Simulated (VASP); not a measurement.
# The band structure of LaCr₂Si₂C by spin

LaCr₂Si₂C in the tetragonal space group P4/mmm, with a = 4.103 Å and c = 5.608 Å. Computed with rev-vdW-DF2+U in VASP (6 × 6 × 4 k-points). The cell of 6 atoms carries a moment of 4.66 μB. Zero is the Fermi level, the same for both spins.

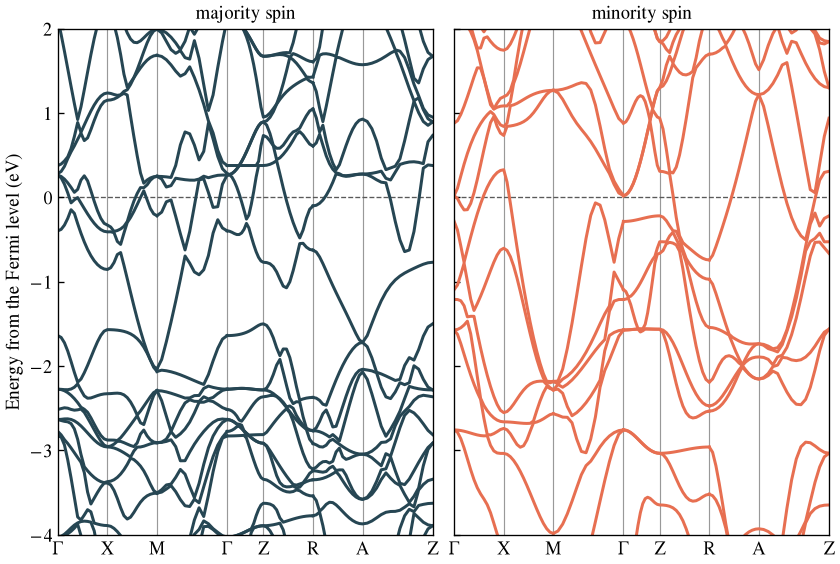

Two majority bands cross the Fermi level. Two minority bands cross the Fermi level. The bands are those of this one magnetic state; whether another order of the moments lies lower isn't tested here. Whether LaCr₂Si₂C takes this structure at room conditions isn't tested here.

Run time: 6.4 min on 8 MPI ranks of AMD EPYC 7R43 (Zen 3), shared host (VASP, SCF and bands, rev-vdW-DF2+U, spin-polarised, LaCr2Si2C, 6 atoms, k-mesh 6×6×4, cutoff 520 eV).
